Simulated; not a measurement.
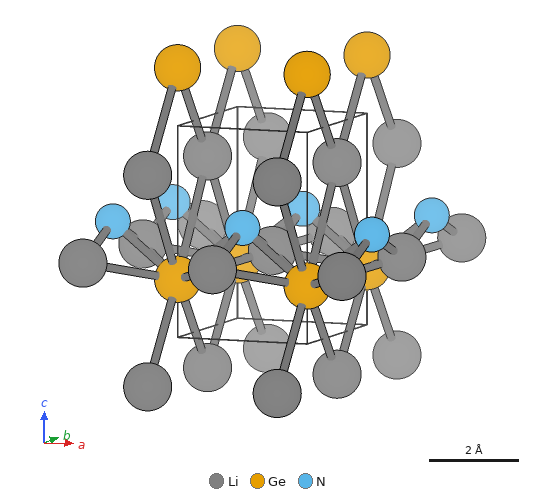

Shown here is a ball-and-stick view of the crystal, taken slightly off an axis. The conventional unit cell is outlined; an atom on or near a face, edge or corner is repeated at each equivalent position. Periodic images bonded to atoms of the box are shown as well. Cell: a = 3.14 Å, b = 3.64 Å, c = 4.81 Å, α = 90.00°, β = 90.00°, γ = 90.00°.

Provenance: a structure type filled with these elements by a generator (whether the compound takes this form wasn't checked). Earlier steps of the study may have refined or changed the cell and positions. It went into a calculation with the program.

> What is this?

Its composition is Li2GeN. The space group is Pmm2 (No. 25); the lattice is primitive orthorhombic. In the cell are 2 Li, 1 Ge, 1 N, which makes 1 formula unit. The coordination shell of Ge holds eight Li and two N (about 2.5 to 3.2 Å to Li, 2.0 Å to N). N is coordinated by two Li and two Ge (about 2.0 Å to Li, 2.0 Å to Ge). With all bonds counted the structure is a three-dimensional framework. Leaving out the bonds to Li, what remains is GeN chains along [100].

Setup: DFT PBE, scalar-relativistic, plane waves, PAW; a cutoff energy of 420 eV, a 14×12×10 mesh of k-points, Gaussian smearing of 0.1 eV, no spin polarisation.

> Is the electronic structure metallic or gapped?

A metal: bands cross the Fermi level.

> List the Bader charges.

Li +0.82 to +0.88 e; Ge +0.01 e; N -1.71 e.

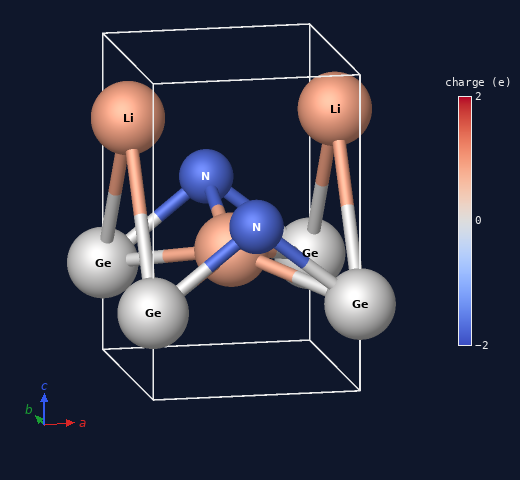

The atoms coloured by those charges. The run's cell of 4 atoms is drawn.

> Do the forces and the stress vanish for this geometry?

Yes. All forces vanish to within 0.01 eV/Å. The pressure is 0.0 GPa, close to zero.

The PBE single point behind this (4 atoms in its input) took 3.9 min on one thread of Intel Xeon at 2.5 GHz (Skylake/Cascade Lake), with a peak memory of 0.71 GiB. Launch command: `dft run input.yaml --threads 1 --pin off --max-ram 2560MiB --backend cpu --events-out ev --progress --plain --runs-dir out`. The host was shared, and the program was a development build.
